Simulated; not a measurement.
**Run report: SiC, single-point calculation**

- system: SiC (48 atoms in the cell)
- method: DFT PBE, scalar-relativistic, plane waves, PAW, no spin polarisation

The structure derives from an entry of the Crystallography Open Database.

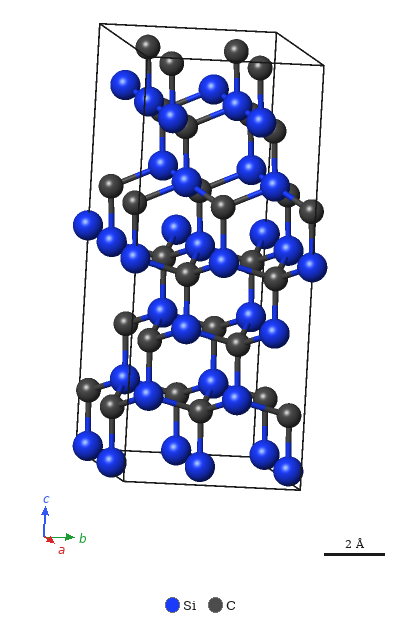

Fig. 1: The structure as given in the input (ball-and-stick view of the cell of the calculation, seen slightly off an axis). An atom can appear more than once, as a periodic image. Near neighbours in the periodic cell (some may lie outside the picture): Si has 4 C at 1.87 to 1.92 Å; C has 4 Si at 1.87 to 1.92 Å.

### The input
```yaml
crystal:
  lattice:
    - [-6.1556, 0.0, 0.0]
    - [-3.0778, -5.335, 0.0]
    - [-3.0778, 0.0, 15.1219]
  atoms:
    - { symbol: Si, position: [0.98735, 0.1673, 0.858] }
    - { symbol: Si, position: [0.48735, 0.1673, 0.858] }
    - { symbol: Si, position: [0.98735, 0.6673, 0.858] }
    - { symbol: Si, position: [0.48735, 0.6673, 0.858] }
    - { symbol: Si, position: [0.90465, 0.8327, 0.358] }
    - { symbol: Si, position: [0.40465, 0.8327, 0.358] }
    - { symbol: Si, position: [0.90465, 0.3327, 0.358] }
    - { symbol: Si, position: [0.40465, 0.3327, 0.358] }
    - { symbol: Si, position: [0.9876, 0.5007, 0.5241] }
    - { symbol: Si, position: [0.4876, 0.5007, 0.5241] }
    - { symbol: Si, position: [0.9876, 0.0007, 0.5241] }
    - { symbol: Si, position: [0.4876, 0.0007, 0.5241] }
    - { symbol: Si, position: [0.7383, 0.4993, 0.0241] }
    - { symbol: Si, position: [0.2383, 0.4993, 0.0241] }
    - { symbol: Si, position: [0.7383, 0.9993, 0.0241] }
    - { symbol: Si, position: [0.2383, 0.9993, 0.0241] }
    - { symbol: Si, position: [0.73653, 0.8357, 0.69124] }
    - { symbol: Si, position: [0.23653, 0.8357, 0.69124] }
    - { symbol: Si, position: [0.73653, 0.3357, 0.69124] }
    - { symbol: Si, position: [0.23653, 0.3357, 0.69124] }
    - { symbol: Si, position: [0.82223, 0.1643, 0.19124] }
    - { symbol: Si, position: [0.32223, 0.1643, 0.19124] }
    - { symbol: Si, position: [0.82223, 0.6643, 0.19124] }
    - { symbol: Si, position: [0.32223, 0.6643, 0.19124] }
    - { symbol: C, position: [0.92685, 0.496, 0.6503] }
    - { symbol: C, position: [0.42685, 0.496, 0.6503] }
    - { symbol: C, position: [0.92685, 0.996, 0.6503] }
    - { symbol: C, position: [0.42685, 0.996, 0.6503] }
    - { symbol: C, position: [0.67285, 0.504, 0.1503] }
    - { symbol: C, position: [0.17285, 0.504, 0.1503] }
    - { symbol: C, position: [0.67285, 0.004, 0.1503] }
    - { symbol: C, position: [0.17285, 0.004, 0.1503] }
    - { symbol: C, position: [0.92915, 0.16, 0.9817] }
    - { symbol: C, position: [0.42915, 0.16, 0.9817] }
    - { symbol: C, position: [0.92915, 0.66, 0.9817] }
    - { symbol: C, position: [0.42915, 0.66, 0.9817] }
    - { symbol: C, position: [0.83915, 0.84, 0.4817] }
    - { symbol: C, position: [0.33915, 0.84, 0.4817] }
    - { symbol: C, position: [0.83915, 0.34, 0.4817] }
    - { symbol: C, position: [0.33915, 0.34, 0.4817] }
    - { symbol: C, position: [0.6771, 0.829, 0.8168] }
    - { symbol: C, position: [0.1771, 0.829, 0.8168] }
    - { symbol: C, position: [0.6771, 0.329, 0.8168] }
    - { symbol: C, position: [0.1771, 0.329, 0.8168] }
    - { symbol: C, position: [0.7561, 0.171, 0.3168] }
    - { symbol: C, position: [0.2561, 0.171, 0.3168] }
    - { symbol: C, position: [0.7561, 0.671, 0.3168] }
    - { symbol: C, position: [0.2561, 0.671, 0.3168] }
basis:
  ecutwfc: 420
  fft_grid_basis: typed
kpoints:
  mp_grid: { grid: [2, 2, 2] }
hamiltonian:
  xc: pbe
  pseudopotentials: { kind: paw }
scf:
  occupations: { method: gaussian, width: 0.05 }
output:
  forces: true
  stress: false
  eigenvalues: true
  bader: false
  write_density: true
  volumetric_format: npy
```

Machine: 4 threads of Arm Neoverse V2, 24 GiB of memory available, shared host.

Launched with:
```bash
dft run input.yaml --threads 4 --pin off --max-ram 10240MiB --backend cpu --events-out ev --progress --plain --runs-dir out
```

### Log
```
Engine: dft, aarch64-unknown-linux-gnu
Pseudopotentials: kind: paw
Pseudopotential: Si, paw, valence charge 4, recommended cutoff 420 eV (normal), Si.paw
Pseudopotential: C, paw, valence charge 4, recommended cutoff 420 eV (normal), C.paw
Functional definition: PBE
  parameter kappa = 0.804
  parameter beta = 0.06672455060314922
  exchange = pbe_x(kappa = kappa, mu = beta*pi^2/3)
  correlation = pbe_c(beta = beta)
Crystal: 48 atoms, lattice volume = 496.605 Å³
Basis set: ecut = 420 eV, 9737 PW (Γ), exchange–correlation on 90×90×216 points (8 copies of the dense FFT grid, shifted against one another)
Bands: 144, of which v1, the nominal top of the filled ones, is band 96 counted from 1 (95 counted from 0)
Symmetry: 16 space group operations
Space group: Cmc21 (ITA 36), of the structure as read, at distance tolerance 7.9e-5 Å
k-points: 5 of 8
Non-local potential: Si, projectors of the file, l = 0: 2, l = 1: 2, l = 2: 2
Non-local potential: C, projectors of the file, l = 0: 2, l = 1: 2, l = 2: 1
PAW form: soft (Blöchl's): semilocal exchange-correlation on the pseudo side does not see the compensation charge
PAW one-centre angular grid: Si, 110 points (default); XC on 64 Gauss nodes
PAW one-centre angular grid: C, 110 points (default); XC on 64 Gauss nodes
Initial density: superposition of atomic densities (neutral atoms: chi_scale 0, normalization atom), corrected by the library's trained network
Initial wavefunctions: pseudopotential atomic-orbital guess
Functional: x = pbe(κ = 0.804, μ = 0.2195149727645171), c = pbe(β = 0.06672455060314922)
SCF iter   1: F=—  HF=-21290.009582 eV  |F-HF|=—  |Δ(HF+E_count)|=         —  Δρ=2.12e-3  dr2=1.03e-2  ethr=1.77e-3  ⟨swp⟩=6.0  Hψ=3298  notcnv=0  defer=68
preconditioner: auto → Resta (q_TF=auto, 2.329 Å⁻¹)  ε∞=4.7  [insulator: Δε(μ)=1.853 eV  Ē_g=11.930 eV  σ=0.050 eV  W_gap=1.00  n_scr=102 (ndim 8)  ℏωp=23.1 eV  f_vac=0.000  D(μ)=0.00/eV (n_scr^D=0)  ε∞_Penn≈4.7]
SCF iter   2: F=—  HF=-21290.013516 eV  |F-HF|=—  |Δ(HF+E_count)|=   3.93e-3  Δρ=1.17e-3  dr2=3.07e-3  ethr=5.36e-6  ⟨swp⟩=2.2  Hψ=1195  notcnv=0  defer=108
SCF iter   3: F=—  HF=-21290.014925 eV  |F-HF|=—  |Δ(HF+E_count)|=   1.41e-3  Δρ=1.64e-4  dr2=1.55e-4  ethr=1.60e-6  ⟨swp⟩=3.0  Hψ=1032  notcnv=0  defer=4
automatic band count: iteration 3 solves 112 bands in place of 144: the levels show a gap, and the empty bands left out lie too high to hold charge; the band table lists the bands solved (type scf.n_extra_bands for more)
SCF iter   4: F=—  HF=-21290.014901 eV  |F-HF|=—  |Δ(HF+E_count)|=   2.46e-5  Δρ=5.77e-5  dr2=1.27e-5  ethr=8.09e-8  ⟨swp⟩=2.2  Hψ=900  notcnv=0  defer=4
SCF iter   5: F=—  HF=-21290.015734 eV  |F-HF|=—  |Δ(HF+E_count)|=   8.33e-4  Δρ=1.37e-5  dr2=1.11e-6  ethr=6.61e-9  ⟨swp⟩=2.2  Hψ=923  notcnv=0  defer=4
SCF iter   6: F=-21290.015735 eV  HF=-21290.015735 eV  |F-HF|=2.10e-8  |Δ(HF+E_count)|=   2.56e-7  Δρ=4.13e-6  dr2=7.99e-8  ethr=5.21e-11  ⟨swp⟩=7.2  Hψ=2779  notcnv=0
SCF 1 converged in 6 iterations: F = -21290.015735 eV  dr2 = 7.99e-8
  greatest PAW one-centre occupation: 0.643 electrons in one spin orbital (limit 2), on the C atom at site 35 (counted from 0), in its partial waves of l = 0
```

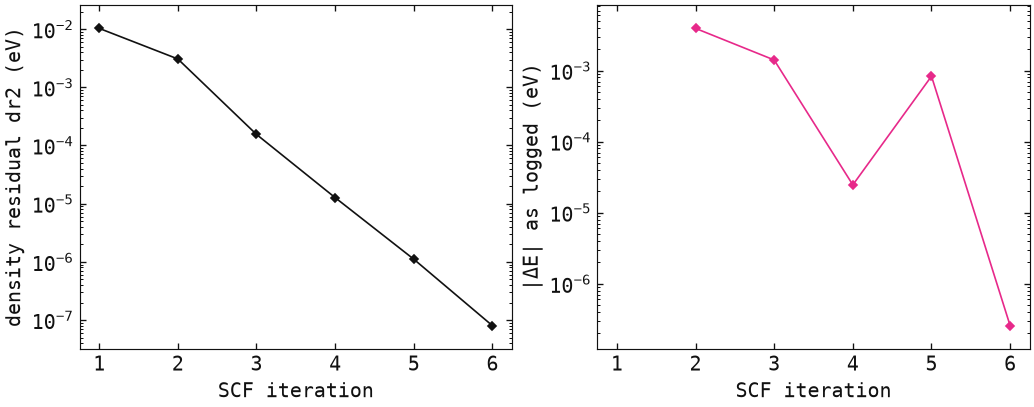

Fig. 2: Convergence of the self-consistent field: density residual dr2 and size of the energy change against the SCF iteration. The residual falls at every step.

```
SCF converged after 6 iterations
Free energy (F): -21290.015735 eV
Harris-Foulkes:  -21290.015735 eV  (|F-HF|=2.10e-8)
Internal energy: -21290.015735 eV  (E = F + TS)
E sigma→0 (E₀):  -21290.015735 eV
Fermi energy:    10.586339 eV
--- Per-component energies (eV) ---
  E_band       = 693.750317
  E_kinetic    = 3264.822760
  E_local      = -2520.838308  (includes V_loc(G=0)·N_el)
  E_nonlocal   = 1242.660008
  E_hartree    = 777.426416
  E_xc         = -2532.490299
  E_vxc        = -2625.498257  (∫ρ·V_xc dr)
  E_paw        = -14691.077256  (= ΣΔE_a)
  E_vpaw       = -222.252915  (= ΣTr[D̂ρ^β])
  E_aug_tail   = 0.000304  (compensation charges beyond the density's cutoff)
  E_ewald      = -6830.519359
  E_smearing   = -0.000000  (= −TS)
  E_closure    = 0.000000  (closes the sum)
  Σ components = -21290.015735   (vs F -21290.015735, Δ=0.00e0)
--- Forces (eV/Å), atoms counted from 1 ---
  atom   1  Si     0.00000000     0.51574027    -0.25450005
  atom   2  Si     0.00000000     0.51574027    -0.25450005
  atom   3  Si     0.00000000     0.51574027    -0.25450005
  atom   4  Si     0.00000000     0.51574027    -0.25450005
  atom   5  Si     0.00000000    -0.51574027    -0.25450005
  atom   6  Si    -0.00000000    -0.51574027    -0.25450005
  atom   7  Si     0.00000000    -0.51574027    -0.25450005
  atom   8  Si    -0.00000000    -0.51574027    -0.25450005
  atom   9  Si    -0.00000000    -0.44964322     0.07126605
  atom  10  Si     0.00000000    -0.44964322     0.07126605
  atom  11  Si    -0.00000000    -0.44964322     0.07126605
  atom  12  Si     0.00000000    -0.44964322     0.07126605
  atom  13  Si    -0.00000000     0.44964322     0.07126605
  atom  14  Si     0.00000000     0.44964322     0.07126605
  atom  15  Si    -0.00000000     0.44964322     0.07126605
  atom  16  Si     0.00000000     0.44964322     0.07126605
  atom  17  Si     0.00000000     0.65822173     0.17822128
  atom  18  Si     0.00000000     0.65822173     0.17822128
  atom  19  Si     0.00000000     0.65822173     0.17822128
  atom  20  Si     0.00000000     0.65822173     0.17822128
  atom  21  Si    -0.00000000    -0.65822173     0.17822128
  atom  22  Si     0.00000000    -0.65822173     0.17822128
  atom  23  Si    -0.00000000    -0.65822173     0.17822128
  atom  24  Si     0.00000000    -0.65822173     0.17822128
  atom  25  C      0.00000000    -0.61212976    -0.25253636
  atom  26  C      0.00000000    -0.61212976    -0.25253636
  atom  27  C     -0.00000000    -0.61212976    -0.25253636
  atom  28  C     -0.00000000    -0.61212976    -0.25253636
  atom  29  C     -0.00000000     0.61212976    -0.25253636
  atom  30  C      0.00000000     0.61212976    -0.25253636
  atom  31  C     -0.00000000     0.61212976    -0.25253636
  atom  32  C     -0.00000000     0.61212976    -0.25253636
  atom  33  C      0.00000000    -0.59824411     0.43972919
  atom  34  C     -0.00000000    -0.59824411     0.43972919
  atom  35  C     -0.00000000    -0.59824411     0.43972919
  atom  36  C     -0.00000000    -0.59824411     0.43972919
  atom  37  C     -0.00000000     0.59824411     0.43972919
  atom  38  C     -0.00000000     0.59824411     0.43972919
  atom  39  C     -0.00000000     0.59824411     0.43972919
  atom  40  C     -0.00000000     0.59824411     0.43972919
  atom  41  C     -0.00000000    -0.52774240    -0.18216012
  atom  42  C      0.00000000    -0.52774240    -0.18216012
  atom  43  C     -0.00000000    -0.52774240    -0.18216012
  atom  44  C      0.00000000    -0.52774240    -0.18216012
  atom  45  C     -0.00000000     0.52774240    -0.18216012
  atom  46  C      0.00000000     0.52774240    -0.18216012
  atom  47  C     -0.00000000     0.52774240    -0.18216012
  atom  48  C      0.00000000     0.52774240    -0.18216012
  max |Σ_I F_I| component: 1.60e-4 eV/Å
--- Band table (eV; the first three rows and the last of 5) ---
  k-point 0: bands = ["-5.9171", "-5.4136", "-5.3417", "-3.8875", "-3.8160", "-2.5004", "-2.3601", "-2.3601", "-2.3601", "-2.3601", "-2.3528", "-2.3460", "-2.0976", "-1.8587", "-1.8587", "-1.8587", "-1.8587", "-1.5589", "-1.4517", "-1.1298", "-1.1298", "-1.1298", "-1.1298", "-0.9179", "0.9528", "1.0879", "1.0879", "1.0879", "1.0879", "1.1262", "1.4973", "1.7335", "1.8070", "2.0595", "2.0595", "2.0595", "2.0595", "2.3982", "2.3982", "2.3982", "2.3982", "2.6615", "2.9598", "3.2616", "3.3681", "4.8880", "5.1513", "5.3623", "5.3623", "5.3623", "5.3623", "6.0496", "6.0496", "6.0496", "6.0496", "6.2598", "6.4559", "6.4559", "6.4559", "6.4559", "6.5220", "6.6327", "6.6389", "6.6919", "7.0818", "7.1733", "7.2297", "7.2297", "7.2297", "7.2297", "7.2470", "7.6386", "7.7204", "7.8229", "7.8229", "7.8229", "7.8229", "7.9420", "8.2862", "8.2960", "8.2960", "8.2960", "8.2960", "8.3664", "8.4535", "8.5316", "8.6146", "8.7253", "8.8181", "9.0869", "9.1165", "9.2871", "9.3290", "9.4423", "9.5482", "9.6577", "11.5150", "11.6135", "11.6135", "11.6135", "11.6135", "11.7480", "12.7325", "12.9804", "12.9804", "12.9804", "12.9804", "13.3702", "14.1144", "14.1636", "14.3414", "14.3414"]
  k-point 1: bands = ["-5.7819", "-5.7819", "-4.7211", "-4.7211", "-2.8945", "-2.8945", "-2.4436", "-2.4436", "-2.4183", "-2.4183", "-2.2527", "-2.2527", "-2.0652", "-2.0652", "-1.8904", "-1.8904", "-1.5652", "-1.5652", "-1.4227", "-1.4227", "-1.1034", "-1.1034", "-0.9763", "-0.9763", "1.0643", "1.0643", "1.1841", "1.1841", "1.3801", "1.3801", "1.6739", "1.6739", "1.7105", "1.7105", "1.7138", "1.7138", "2.0947", "2.0947", "2.5342", "2.5342", "2.6196", "2.6196", "2.7947", "2.7947", "4.9536", "4.9536", "5.0901", "5.0901", "5.2009", "5.2009", "5.3534", "5.3534", "6.0996", "6.0996", "6.3496", "6.3496", "6.3631", "6.3631", "6.4438", "6.4438", "6.5949", "6.5949", "6.7418", "6.7418", "6.7962", "6.7962", "7.1297", "7.1297", "7.3069", "7.3069", "7.7409", "7.7409", "7.7734", "7.7734", "7.8468", "7.8468", "7.9357", "7.9357", "8.1646", "8.1646", "8.3433", "8.3433", "8.4958", "8.4958", "8.5873", "8.5873", "8.7744", "8.7744", "8.8113", "8.8113", "9.0455", "9.0455", "9.3455", "9.3455", "9.5649", "9.5649", "11.5878", "11.5878", "11.5981", "11.5981", "11.7459", "11.7459", "12.7570", "12.7570", "12.9270", "12.9270", "13.4163", "13.4163", "14.1316", "14.1316", "14.1904", "14.1904"]
  k-point 2: bands = ["-4.8534", "-4.8534", "-4.3698", "-4.3698", "-4.2928", "-4.2928", "-2.9056", "-2.9056", "-2.8407", "-2.8407", "-2.7714", "-2.7714", "-2.7714", "-2.7714", "-1.9358", "-1.9358", "-1.9358", "-1.9358", "-1.5058", "-1.5058", "-0.8554", "-0.8554", "-0.8554", "-0.8554", "1.8623", "1.8623", "2.2461", "2.2461", "2.2461", "2.2461", "2.4339", "2.4339", "2.4339", "2.4339", "3.2891", "3.2891", "3.2891", "3.2891", "3.6059", "3.6059", "3.6636", "3.6636", "4.5843", "4.5843", "4.5843", "4.5843", "4.7911", "4.7911", "4.9337", "4.9337", "4.9337", "4.9337", "4.9709", "4.9709", "5.1171", "5.1171", "5.5895", "5.5895", "5.5895", "5.5895", "5.9868", "5.9868", "6.0522", "6.0522", "6.0522", "6.0522", "6.0670", "6.0670", "6.5490", "6.5490", "7.0531", "7.0531", "7.2388", "7.2388", "7.2388", "7.2388", "7.3923", "7.3923", "7.4583", "7.4583", "7.6350", "7.6350", "7.9025", "7.9025", "7.9025", "7.9025", "7.9286", "7.9286", "8.3021", "8.3021", "8.3639", "8.3639", "8.8504", "8.8504", "8.9227", "8.9227", "13.1745", "13.1745", "13.3429", "13.3429", "13.3429", "13.3429", "13.4196", "13.4196", "13.8669", "13.8669", "14.0408", "14.0408", "14.0408", "14.0408", "14.4898", "14.4898"]
  k-point 4: bands = ["-4.8138", "-4.8138", "-4.5537", "-4.5537", "-4.0346", "-4.0346", "-3.2998", "-3.2998", "-2.8805", "-2.8805", "-2.6609", "-2.6609", "-2.4122", "-2.4122", "-2.2258", "-2.2258", "-1.6642", "-1.6642", "-1.6366", "-1.6366", "-1.0824", "-1.0824", "-0.7018", "-0.7018", "2.0407", "2.0407", "2.2286", "2.2286", "2.3762", "2.3762", "2.4458", "2.4458", "2.6845", "2.6845", "3.0323", "3.0323", "3.1784", "3.1784", "3.5657", "3.5657", "4.0343", "4.0343", "4.3632", "4.3632", "4.4193", "4.4193", "4.6200", "4.6200", "4.8464", "4.8464", "4.8512", "4.8512", "5.0824", "5.0824", "5.4020", "5.4020", "5.5053", "5.5053", "5.5072", "5.5072", "5.6069", "5.6069", "5.9784", "5.9784", "6.2525", "6.2525", "6.2992", "6.2992", "6.3605", "6.3605", "6.8901", "6.8901", "7.1924", "7.1924", "7.2660", "7.2660", "7.3411", "7.3411", "7.3837", "7.3837", "7.7458", "7.7458", "7.8213", "7.8213", "7.9420", "7.9420", "8.1920", "8.1920", "8.2362", "8.2362", "8.6686", "8.6686", "8.8110", "8.8110", "9.0340", "9.0340", "13.1567", "13.1567", "13.2577", "13.2577", "13.4276", "13.4276", "13.8107", "13.8107", "13.8855", "13.8855", "14.0089", "14.0089", "14.0192", "14.0192", "14.4806", "14.4806"]
```

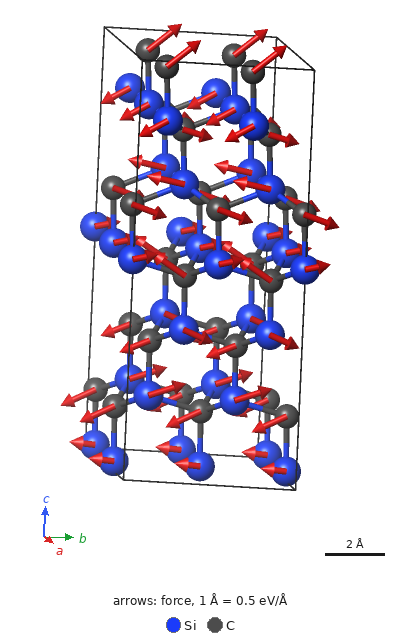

Fig. 3: Forces on the atoms as red arrows (ball-and-stick view of the cell of the calculation, seen slightly off an axis). The largest act on C33, C34, C35, C36, C37, C38 and 2 more (0.74 eV/Å); Si17, Si18, Si19, Si20, Si21, Si22 and 2 more (0.68 eV/Å); C25, C26, C27, C28, C29, C30 and 2 more (0.66 eV/Å); Si1, Si2, Si3, Si4, Si5, Si6 and 2 more (0.58 eV/Å), among others. Atoms are counted from 1 in the order of the input and aren't labelled in the picture. The geometry is not a stationary point of this energy.

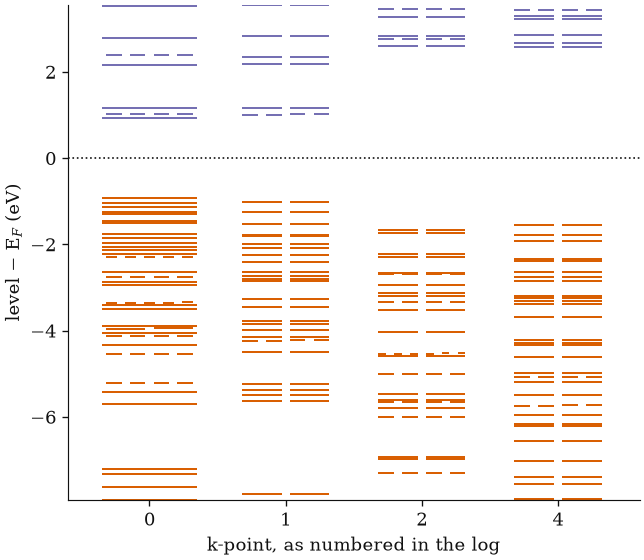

Fig. 4: Kohn–Sham levels near the Fermi level (dotted) at the few k-points that the log prints; levels within 0.02 eV of each other stand side by side. Among these points the highest filled and lowest empty levels are 1.86 eV apart, which is the gap on the mesh.

### Key numbers

```json
{"quantity": "outcome", "value": "converged"}
{"quantity": "space group (tolerance 0.01 Å)", "value": "Cmc2₁ (36)"}
{"quantity": "electrons treated", "value": "192"}
{"quantity": "free energy", "value": "−21290.0157 eV"}
{"quantity": "Fermi energy", "value": "10.586 eV"}
{"quantity": "gap on the k-point mesh", "value": "1.86 eV"}
{"quantity": "largest force (length of the vector)", "value": "0.742 eV/Å"}
{"quantity": "wall time", "value": "4 s (CPU time 15 s)"}
{"quantity": "peak memory", "value": "1.8 GiB"}
```
